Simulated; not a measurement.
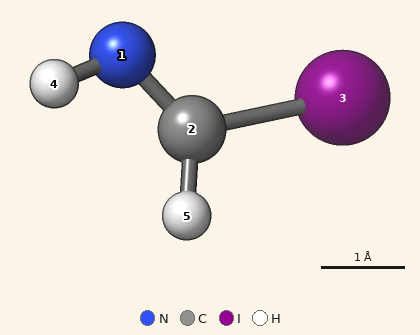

Figure 1. The input geometry (ball-and-stick view, seen at a tilt; atoms are numbered from 1 in the order of the input).

**CH2IN: single-point calculation**

CH2IN, multiplicity 3, computed with UKS PBE0-d3bjatm/ANO-RCC-VTZP.

The geometry comes from this level: PBE0-D4/def2-TZVP. Figures and captions count atoms from 1; the log counts them from 0 in places.

The input
```yaml
crystal:
  periodic: [false, false, false]
  atoms:
    - {symbol: N, position_ang: [-0.913902, -0.414762, 0.180783]}
    - {symbol: C, position_ang: [0.209961, 0.070668, -0.047674]}
    - {symbol: I, position_ang: [1.876500, -0.452150, 1.126084]}
    - {symbol: H, position_ang: [-1.612117, -0.060792, -0.474915]}
    - {symbol: H, position_ang: [0.489359, 0.783437, -0.825680]}
basis:
  gaussian: {orbitals: ANO-RCC-VTZP}
magnetization: {spin_polarized: true, initial_magnetization: 2}
hamiltonian: {xc: {name: PBE0}, dispersion: d3bjatm}
output: {forces: true}
```

Launched with:
```bash
dft run in.yaml --threads 2 --pin off --events-out ev --progress --plain --max-ram 4352MiB
```

What the program printed
```
Functional definition: PBE0
  name "PBE0"
  cite "Adamo & Barone, J. Chem. Phys. 110, 6158 (1999) doi:10.1063/1.478522"
  cite "Perdew, Burke & Ernzerhof, Phys. Rev. Lett. 77, 3865 (1996) doi:10.1103/PhysRevLett.77.3865"
  parent pbe
  parameter a = 0.25
  parameter kappa = 0.804
  parameter beta = 0.06672455060314922
  exchange = (1 - a)*pbe_x(kappa = kappa, mu = beta*pi^2/3) + a*exact_x
  correlation = pbe_c(beta = beta)
1378 factors; their error is unknown
mean field evaluation 1: about -196154.5025 eV, gradient 5.5e1 eV
mean field evaluation 2: about -196021.1415 eV, gradient 1.3e2 eV
mean field evaluation 4: about -196165.1688 eV, gradient 3.1e1 eV
mean field evaluation 8: about -196170.1821 eV, gradient 7.3e-1 eV
mean field evaluation 16: about -196170.3569 eV, gradient 3.9e-3 eV
mean field evaluation 32: about -196170.3569 eV, gradient 8.4e-6 eV
mean field -196170.35690324 eV, -7209.1276471505 hartree, gradient 8.4e-6 eV, S^2 2.007980; 6 other end points of the search recorded, 0 dependent functions left out
the calculation of the forces begins
reference -196170.35693808 eV, -7209.1276484307 hartree; 35, 33 occupied and 121, 123 virtual orbitals, 1378 factors
Total energy: -196170.44087022 eV, -7209.1307328798 hartree
Relativity: scalar
Atom 0 at    -0.913902    -0.414762     0.180783 Å, force    -4.502691    -0.102367    -1.365833 eV/Å
Atom 1 at     0.209961     0.070668    -0.047674 Å, force     6.237942     1.374255     0.360664 eV/Å
Atom 2 at     1.876500    -0.452150     1.126084 Å, force    -0.209009     0.046929    -0.118137 eV/Å
Atom 3 at    -1.612117    -0.060792    -0.474915 Å, force    -1.174570    -1.129674     1.023352 eV/Å
Atom 4 at     0.489359     0.783437    -0.825680 Å, force    -0.351671    -0.189143     0.099954 eV/Å
Dipole moment:    -0.277511     0.162074    -0.285847 e Å
```

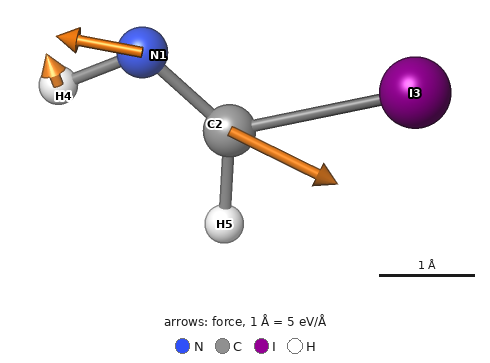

Figure 2. Forces on the atoms as orange arrows (ball-and-stick view, seen at a tilt; atoms are numbered from 1 in the order of the input); the smallest are left out. The largest act on C2 (6.40 eV/Å); N1 (4.71 eV/Å); H4 (1.92 eV/Å). The geometry is not a stationary point of this energy.

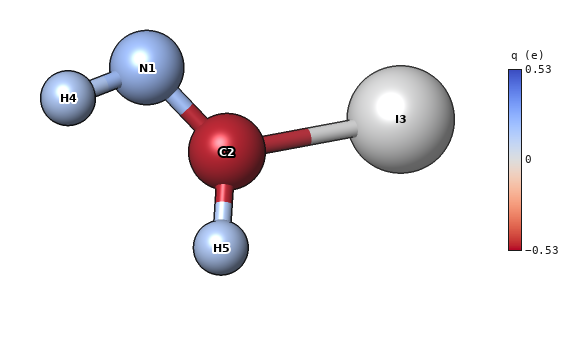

Figure 3. Mulliken charges, as the colour of each atom (ball-and-stick view, seen at a tilt; atoms are numbered from 1 in the order of the input). By element: N +0.21, C −0.50, I 0.00 and H +0.14 to +0.15 e.

Results in brief

- outcome: converged
- total energy: −196170.4409 eV
- mean-field energy: −196170.3569 eV
- dispersion energy: −0.0839 eV
- ⟨S²⟩: 2.008
- SCF solution under orbital rotations: stable
- largest force (length of the vector): 6.398 eV/Å
- dipole moment: 2.07 D
- hardware: 2 threads of Arm Neoverse V2, 23 GiB of memory available, shared host
- wall time: 26 s (CPU time 50 s)
- peak memory: 0.82 GiB
